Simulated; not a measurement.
## Geometry relaxation, with input and output: Sn₁₅IrSe₁₆ (part 1 of 3)

Sn₁₅IrSe₁₆ (defect cell, 32 atoms in the cell), computed with DFT PBE, scalar-relativistic, plane waves, PAW, spin-polarised.

The structure derives from a Materials Project entry. It belongs to a series of runs on one base structure; here: Ir on a Sn site (c), charge +0, atoms relaxed at the host's cell, started again with a moment of 3 μB.

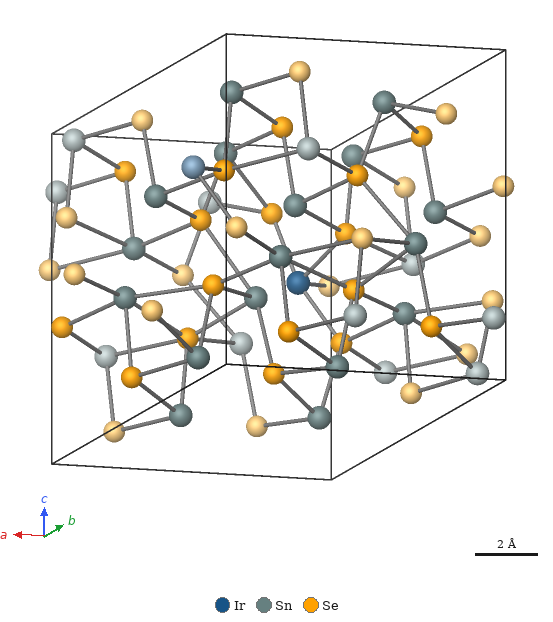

**Figure 1.** The structure as given in the input (ball-and-stick view of the cell of the calculation, seen at an oblique angle; neighbours outside the cell are drawn fainter). An atom can appear more than once, as a periodic image.

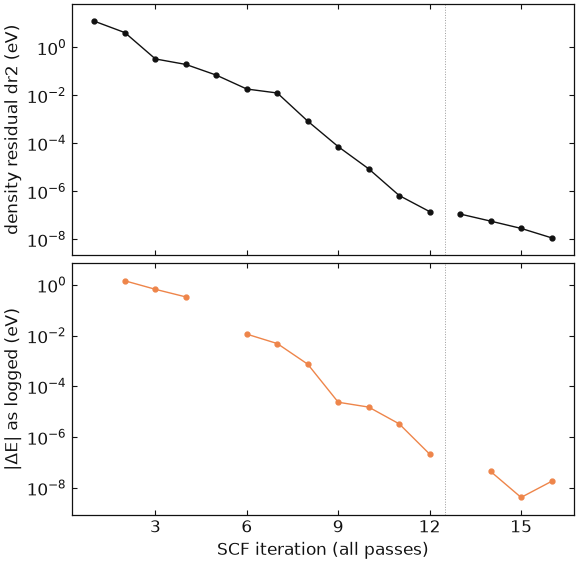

**Figure 2.** Convergence of the self-consistent field: density residual dr2 and size of the energy change against the SCF iteration. The dotted lines part the SCF passes of the relaxation: geometry steps, rejected trials and re-solves on a re-selected basis. The passes take 12 and 4 iterations.

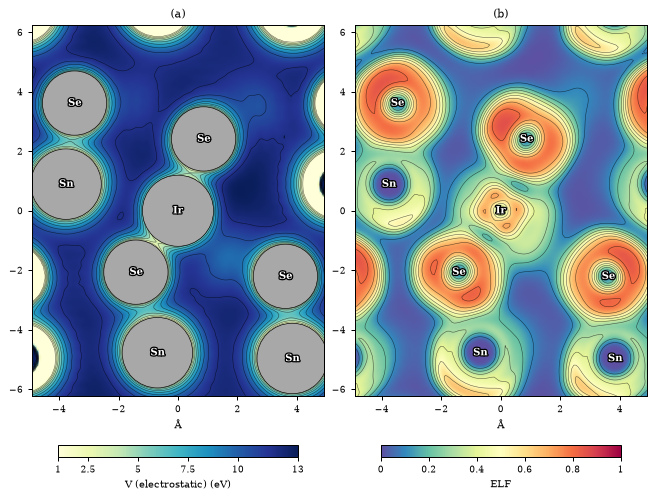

**Figure 3.** (a) electrostatic potential energy of an electron; (b) electron localisation function on the (010) plane of the calculation cell. Grey discs, where drawn, cover atomic cores. Ir–Se (2.50 Å): the ELF is about 0.45 at the midpoint. Ir–Se (2.56 Å): the ELF is about 0.45 at the midpoint. Sn–Se (2.74 Å): the ELF is about 0.55 at the midpoint; no shared pair; the contact is polar. Sn–Se (2.80 Å): the ELF is about 0.55 at the midpoint (no shared pair; the contact is polar). The strong features right at Ir lie inside the PAW spheres (semicore, d or f shells) and say nothing about bonding. Outside the cores the potential energy rises away from the atoms and is highest about 2.2 Å from the nearest atoms; outside the discs it spans about 11 eV, and its zero is arbitrary. Core electrons are frozen (PAW), so the fields are smoothed inside the atomic spheres.

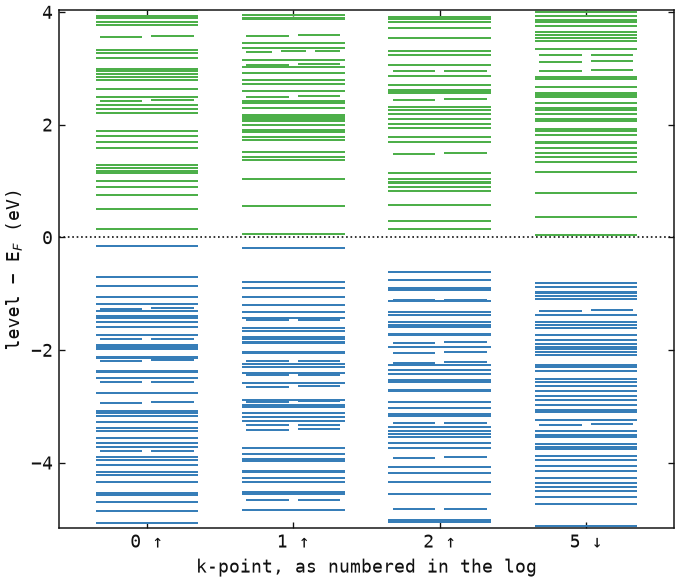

**Figure 4.** Kohn–Sham levels near the Fermi level (dotted) at the few k-points that the log prints; levels within 0.02 eV of each other stand side by side. The system is metallic on the full mesh.

These pictures come from the run below.

Input file
```yaml
crystal:
  lattice:
    - [0.0, 0.0, 9.1345599389]
    - [0.0, -8.4107882856, -4.5672799694]
    - [11.7847581039, 0.0, 0.0]
  atoms:
    - { symbol: Ir, position: [0.1963947825, 0.125, 0.5494768332], spin: 3.0 }
    - { symbol: Sn, position: [0.7843831762, 0.125, 0.6254427861] }
    - { symbol: Sn, position: [0.0216892235, 0.6308393631, 0.6190616714] }
    - { symbol: Sn, position: [0.5158498604, 0.6191606369, 0.6190616714] }
    - { symbol: Sn, position: [0.598344814, 0.3525550509, 0.8539426899] }
    - { symbol: Sn, position: [0.1497703568, 0.3661255346, 0.8625932767] }
    - { symbol: Sn, position: [0.3707897631, 0.8974449491, 0.8539426899] }
    - { symbol: Sn, position: [0.9086448222, 0.8838744654, 0.8625932767] }
    - { symbol: Sn, position: [0.4801540691, 0.3370706003, 0.4260763826] }
    - { symbol: Sn, position: [0.9859629194, 0.3972142065, 0.3838155158] }
    - { symbol: Sn, position: [0.2680834688, 0.9129293997, 0.4260763826] }
    - { symbol: Sn, position: [0.7137487129, 0.8527857935, 0.3838155158] }
    - { symbol: Sn, position: [0.1205823838, 0.125, 0.1445316535] }
    - { symbol: Sn, position: [0.6168233741, 0.125, 0.1279776485] }
    - { symbol: Sn, position: [0.870552517, 0.6310750375, 0.1376940459] }
    - { symbol: Sn, position: [0.3644774795, 0.6189249625, 0.1376940459] }
    - { symbol: Se, position: [0.4352341398, 0.3684932056, 0.1887820748] }
    - { symbol: Se, position: [0.9491109558, 0.3762496221, 0.1510508138] }
    - { symbol: Se, position: [0.1917409343, 0.8815067944, 0.1887820748] }
    - { symbol: Se, position: [0.6978613337, 0.8737503779, 0.1510508138] }
    - { symbol: Se, position: [0.7049528453, 0.3810164522, 0.6377148682] }
    - { symbol: Se, position: [0.177835228, 0.3688171798, 0.6259064608] }
    - { symbol: Se, position: [0.448936393, 0.8689835478, 0.6377148682] }
    - { symbol: Se, position: [0.9340180483, 0.8811828202, 0.6259064608] }
    - { symbol: Se, position: [0.0414542817, 0.125, 0.3742904322] }
    - { symbol: Se, position: [0.5918009549, 0.125, 0.3624059419] }
    - { symbol: Se, position: [0.8046203135, 0.6117652912, 0.3660792998] }
    - { symbol: Se, position: [0.3178550223, 0.6382347088, 0.3660792998] }
    - { symbol: Se, position: [0.2906395983, 0.125, 0.7543898351] }
    - { symbol: Se, position: [0.8155968933, 0.125, 0.8566676027] }
    - { symbol: Se, position: [0.0637790751, 0.6204668156, 0.8496915337] }
    - { symbol: Se, position: [0.5683122594, 0.6295331844, 0.8496915337] }
  host:
    lattice:
      - [11.7847581039, 0.0, 0.0]
      - [0.0, 4.2053941428, 0.0]
      - [0.0, 0.0, 4.5672799694]
    atoms:
      - { symbol: Sn, position: [0.6211841732, 0.75, 0.3836029445] }
      - { symbol: Sn, position: [0.8788158268, 0.25, 0.8836029445] }
      - { symbol: Sn, position: [0.3788158268, 0.25, 0.6163970555] }
      - { symbol: Sn, position: [0.1211841732, 0.75, 0.1163970555] }
      - { symbol: Se, position: [0.1451509857, 0.25, 0.5239132367] }
      - { symbol: Se, position: [0.6451509857, 0.25, 0.9760867633] }
      - { symbol: Se, position: [0.3548490143, 0.75, 0.0239132367] }
      - { symbol: Se, position: [0.8548490143, 0.75, 0.4760867633] }
basis:
  ecutwfc: 420
  xc_grid: 2
kpoints:
  mp_grid: { grid: [2, 2, 2], shift: [0.0, 0.0, 0.0] }
hamiltonian:
  xc: pbe
scf:
  occupations: { method: gaussian, width: 0.01 }
output:
  forces: true
  stress: false
  eigenvalues: true
  populations: true
  charged_corrections:
    defect_position: [0.25430147, 0.125, 0.62118417]
    epsilon: [[28.5818, 0.0, 0.0], [0.0, 47.4262, 0.0], [0.0, 0.0, 32.8783]]
  write_density: true
  write_potential: true
  elf: true
  volumetric_format: npy
magnetization:
  spin_polarized: true
relax:
  adjacent_minimum: "off"
  f_tol: 0.025
  max_steps: 45
```

Launch command:
```bash
dft run input.yaml --threads 4 --pin off --max-ram 10240MiB --backend cpu --events-out ev --progress --plain --runs-dir out
```

The program's output
```
Engine: dft, x86_64-unknown-linux-gnu
Pseudopotentials: kind: paw
Pseudopotential: Ir, paw, valence charge 17, recommended cutoff 420 eV (normal), Ir.paw
Pseudopotential: Sn, paw, valence charge 14, recommended cutoff 420 eV (normal), Sn.paw
Pseudopotential: Se, paw, valence charge 16, recommended cutoff 420 eV (normal), Se.paw
Functional definition: PBE
  parameter kappa = 0.804
  parameter beta = 0.06672455060314922
  exchange = pbe_x(kappa = kappa, mu = beta*pi^2/3)
  correlation = pbe_c(beta = beta)
Crystal: 32 atoms, lattice volume = 905.409 Å³
Basis set: ecut = 420 eV, 17673 PW (Γ), exchange–correlation on 128×128×160 points (8 copies of the dense FFT grid, shifted against one another)
Bands: 292, of which v1, the nominal top of the filled ones, is band 242 counted from 1 (241 counted from 0)
Symmetry: 2 space group operations
Space group: Cm (ITA 8), of the structure as read, at distance tolerance 9.7e-5 Å
Magnetic group: BNS 8.32 (UNI 39), of the structure as read, at distance tolerance 9.7e-5 Å
k-points: 6 of 8
Non-local potential: Ir, projectors of the file, l = 0: 3, l = 1: 2, l = 2: 2, l = 3: 1
Non-local potential: Sn, projectors of the file, l = 0: 2, l = 1: 2, l = 2: 2, l = 3: 2
Non-local potential: Se, projectors of the file, l = 0: 2, l = 1: 2, l = 2: 3, l = 3: 1
PAW form: soft (Blöchl's): semilocal exchange-correlation on the pseudo side does not see the compensation charge
PAW one-centre angular grid: Ir, 590 points (default); XC on 64 Gauss nodes
PAW one-centre angular grid: Sn, 590 points (default); XC on 64 Gauss nodes
PAW one-centre angular grid: Se, 590 points (default); XC on 64 Gauss nodes
Initial density: superposition of atomic densities (chi_scale 0.1, normalization cell)
Starting moments: Σ|m| = 3 μB on 1 of 32 sites
Initial wavefunctions: pseudopotential atomic-orbital guess
Functional: x = pbe(κ = 0.804, μ = 0.2195149727645171), c = pbe(β = 0.06672455060314922)
iter 1 solved again at ethr=2.54e-3 eV; its pass at ethr=3.10e-3 eV (dr2=1.23e1 eV) is discarded
SCF iter   1: F=—  HF=-189815.617962 eV  |F-HF|=—  |Δ(HF+E_count)|=         —  Δρ=1.66e-2 (↑1.54e-2 ↓1.66e-2)  dr2=1.23e1  dr2_m=6.56e-1  M=1.314 μB ∫|m|=2.134 μB  β_m=0.30  ethr=2.54e-3  ⟨swp⟩=2.5  Hψ=16564  notcnv=0
Mixer restart at iter 1: flushing history
preconditioner: auto → Resta (q_TF=auto, 2.457 Å⁻¹)  ε∞=2.9  [insulator: Δε(μ)=0.010 eV  Ē_g=16.048 eV  σ=0.010 eV  W_gap=0.53  n_scr=224 (ndim 8)  ℏωp=21.9 eV  f_vac=0.012  D(μ)=12.66/eV (n_scr^D=62)  ε∞_Penn≈2.9]
spin=Collinear: Resta preconditioning applied to the charge; magnetization (m = ρ↑ − ρ↓) channel mixes plain (no charge-response kernel on spin).
SCF iter   2: F=—  HF=-189814.182780 eV  |F-HF|=—  |Δ(HF+E_count)|=    1.44e0  Δρ=1.22e-2 (↑1.07e-2 ↓1.22e-2)  dr2=4.12e0  dr2_m=4.82e-1  M=1.003 μB ∫|m|=1.897 μB  β_m=0.51  ethr=2.54e-3  ⟨swp⟩=2.0  Hψ=4109  notcnv=0
SCF iter   3: F=—  HF=-189814.849128 eV  |F-HF|=—  |Δ(HF+E_count)|=   6.66e-1  Δρ=4.87e-3 (↑4.73e-3 ↓4.87e-3)  dr2=3.29e-1  dr2_m=1.27e-1  M=1.000 μB ∫|m|=1.479 μB  β_m=0.62  ethr=8.52e-4  ⟨swp⟩=3.0  Hψ=4685  notcnv=0  defer=525
SCF iter   4: F=—  HF=-189815.183386 eV  |F-HF|=—  |Δ(HF+E_count)|=   3.34e-1  Δρ=2.47e-3 (↑2.46e-3 ↓2.47e-3)  dr2=1.94e-1  dr2_m=3.90e-2  M=1.000 μB ∫|m|=1.291 μB  β_m=0.67  ethr=6.80e-5  ⟨swp⟩=2.3  Hψ=5322  notcnv=0  defer=525
SCF iter   5: F=—  HF=-189815.345059 eV  |F-HF|=—  |Δ(HF+E_count)|=         —  Δρ=3.31e-3 (↑2.51e-3 ↓3.31e-3)  dr2=6.95e-2  dr2_m=6.75e-2  M=0.500 μB ∫|m|=0.664 μB  β_m=0.67  ethr=4.02e-5  ⟨swp⟩=2.1  Hψ=5267  notcnv=0  defer=525
SCF iter   6: F=—  HF=-189815.333654 eV  |F-HF|=—  |Δ(HF+E_count)|=   1.14e-2  Δρ=8.07e-4 (↑7.75e-4 ↓8.07e-4)  dr2=1.83e-2  dr2_m=2.85e-3  M=0.500 μB ∫|m|=0.592 μB  β_m=0.74  ethr=1.44e-5  ⟨swp⟩=2.8  Hψ=6834  notcnv=0  defer=522
SCF iter   7: F=—  HF=-189815.338502 eV  |F-HF|=—  |Δ(HF+E_count)|=   4.85e-3  Δρ=6.03e-4 (↑2.36e-4 ↓6.03e-4)  dr2=1.25e-2  dr2_m=9.49e-4  M=0.500 μB ∫|m|=0.572 μB  β_m=0.65  ethr=3.79e-6  ⟨swp⟩=3.2  Hψ=6672  notcnv=0  defer=514
SCF iter   8: F=—  HF=-189815.337758 eV  |F-HF|=—  |Δ(HF+E_count)|=   7.44e-4  Δρ=2.65e-4 (↑1.17e-4 ↓2.65e-4)  dr2=8.36e-4  dr2_m=2.73e-4  M=0.500 μB ∫|m|=0.564 μB  β_m=0.63  ethr=2.58e-6  ⟨swp⟩=2.0  Hψ=5323  notcnv=0  defer=514
SCF iter   9: F=—  HF=-189815.337781 eV  |F-HF|=—  |Δ(HF+E_count)|=   2.36e-5  Δρ=8.71e-5 (↑6.18e-5 ↓8.71e-5)  dr2=7.23e-5  dr2_m=4.27e-5  M=0.500 μB ∫|m|=0.559 μB  β_m=0.67  ethr=1.73e-7  ⟨swp⟩=2.0  Hψ=6396  notcnv=0  defer=514
SCF iter  10: F=—  HF=-189815.337796 eV  |F-HF|=—  |Δ(HF+E_count)|=   1.52e-5  Δρ=2.04e-5 (↑1.03e-5 ↓2.04e-5)  dr2=8.58e-6  dr2_m=1.45e-6  M=0.500 μB ∫|m|=0.557 μB  β_m=0.73  ethr=1.50e-8  ⟨swp⟩=2.0  Hψ=6402  notcnv=0  defer=514
SCF iter  11: F=—  HF=-189815.337800 eV  |F-HF|=—  |Δ(HF+E_count)|=   3.32e-6  Δρ=4.44e-6 (↑3.82e-6 ↓4.44e-6)  dr2=6.63e-7  dr2_m=6.80e-8  M=0.500 μB ∫|m|=0.556 μB  β_m=0.71  ethr=1.78e-9  ⟨swp⟩=2.0  Hψ=6394  notcnv=0  defer=514
SCF iter  12: F=-189815.337800 eV  HF=-189815.337800 eV  |F-HF|=3.62e-8  |Δ(HF+E_count)|=   2.13e-7  Δρ=1.97e-6 (↑1.34e-6 ↓1.97e-6)  dr2=1.41e-7  dr2_m=1.11e-8  M=0.500 μB ∫|m|=0.556 μB  ethr=1.37e-10  ⟨swp⟩=12.9  Hψ=29882  notcnv=0
SCF 1 converged in 12 iterations: F = -189815.337800 eV  dr2 = 1.41e-7
  greatest PAW one-centre occupation: 1.000 electrons in one spin orbital (limit 2), on the Se atom at site 24 (counted from 0), in its partial waves of l = 2
relax step   1: F+E_penalty+E_count = -189815.33779980 eV  Δ(F+E_penalty+E_count) = +0.000e0 eV  max|allowed force component| = 2.098e-2 eV/Å  Δτ_max = 0.0000 Å  (12 SCF iters, dr2 threshold 1.56e-5 eV, accepted)
Initial density: handed on by an earlier stage of this run
Starting moments: Σ|m| = 3 μB on 1 of 32 sites; this step starts from the density that it was given
Initial wavefunctions: those handed on with the density
iter 1 solved again at ethr=2.33e-11 eV; its pass at ethr=3.10e-3 eV (dr2=1.12e-7 eV) is discarded
SCF iter   1: F=—  HF=-189815.337800 eV  |F-HF|=—  |Δ(HF+E_count)|=         —  Δρ=1.75e-6 (↑1.62e-6 ↓1.75e-6)  dr2=1.12e-7  dr2_m=1.33e-8  M=0.500 μB ∫|m|=0.556 μB  β_m=0.65  ethr=2.33e-11  ⟨swp⟩=1.0  Hψ=8160  notcnv=0
preconditioner: auto → Resta (q_TF=auto, 2.457 Å⁻¹)  ε∞=2.8  [insulator: Δε(μ)=0.061 eV  Ē_g=16.251 eV  σ=0.010 eV  W_gap=1.00  n_scr=224 (ndim 8)  ℏωp=21.9 eV  f_vac=0.027  D(μ)=0.00/eV (n_scr^D=0)  ε∞_Penn≈2.8]
spin=Collinear: Resta preconditioning applied to the charge; magnetization (m = ρ↑ − ρ↓) channel mixes plain (no charge-response kernel on spin).
SCF iter   2: F=—  HF=-189815.337800 eV  |F-HF|=—  |Δ(HF+E_count)|=   4.43e-8  Δρ=9.02e-7 (↑8.30e-7 ↓9.02e-7)  dr2=5.68e-8  dr2_m=2.63e-9  M=0.500 μB ∫|m|=0.556 μB  β_m=0.44  ethr=2.32e-11  ⟨swp⟩=2.0  Hψ=6354  notcnv=0
iter 3 did not close the SCF: its close was put off for a magnetic moment that had not settled (scf_convergence_deferred on its scf_iter line)
SCF iter   3: F=-189815.337800 eV  HF=-189815.337800 eV  |F-HF|=5.82e-11  |Δ(HF+E_count)|=   4.19e-9  Δρ=8.57e-7 (↑5.02e-7 ↓8.57e-7)  dr2=2.82e-8  dr2_m=1.50e-9  M=0.500 μB ∫|m|=0.556 μB  β_m=0.63  ethr=1.18e-11  ⟨swp⟩=6.0  Hψ=17965  notcnv=0
SCF iter   4: F=-189815.337800 eV  HF=-189815.337800 eV  |F-HF|=6.96e-9  |Δ(HF+E_count)|=   1.80e-8  Δρ=2.62e-7 (↑2.33e-7 ↓2.62e-7)  dr2=1.14e-8  dr2_m=7.00e-11  M=0.500 μB ∫|m|=0.556 μB  ethr=5.83e-12  ⟨swp⟩=5.0  Hψ=17230  notcnv=0
SCF 2 converged in 4 iterations: F = -189815.337800 eV  dr2 = 1.14e-8
```

A run of the PBE relaxation behind this (32 atoms in its input) took 89 s (wall time) on 4 threads of Intel Xeon 6975P-C (Granite Rapids), with a peak memory of 6 GiB. The machine was shared with other jobs. The program was a development build.
